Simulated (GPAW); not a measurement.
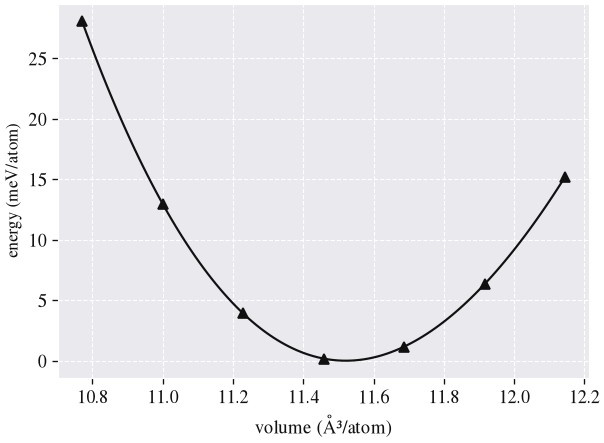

The plot gives the computed energy against volume for Cu, space group I4/mmm (No. 139).

Starting cell:
```yaml
crystal:
  lattice:
    - [-1.44279, 1.44279, 1.37608]
    - [1.44279, -1.44279, 1.37608]
    - [1.44279, 1.44279, -1.37608]
  atoms:
    - { symbol: Cu, position: [0.00000, 0.00000, 0.00000] }
```

Calculation (GPAW 26.7.0): PAW DFT in plane waves, on a grid or in atomic orbitals, no spin polarisation; energies at scaled volumes of the given cell, shape and fractions fixed, counted from the fit's minimum, third-order Birch-Murnaghan fit. Level: PBEsol.

k mesh 13×13×13; occupations Fermi–Dirac; smearing width 0.05 eV; potentials PAW data sets made by gpaw setup for the functional; wave cutoff 600 eV; program settings basis pw.

From this curve and the settings, what does the calculation give for the pressure at the same points?

The pressure falls from 12.56 GPa at volume 10.77 Å³/atom to −7.62 GPa at 12.15 Å³/atom, and changes sign near 11.51 Å³/atom.

```csv
volume (Å³/atom),pressure (GPa)
10.77,12.56
11.00,8.10
11.23,4.15
11.46,0.65
11.69,-2.45
11.92,-5.19
12.15,-7.62
```

Caveats: shape and atomic fractions are frozen while scaling, which makes layered, chain and framework solids too stiff.

Timing: the PBEsol equation of state behind this took 2.2 min (wall time) on one thread of Arm Neoverse V1. The host was shared with other jobs, which can slow a run.
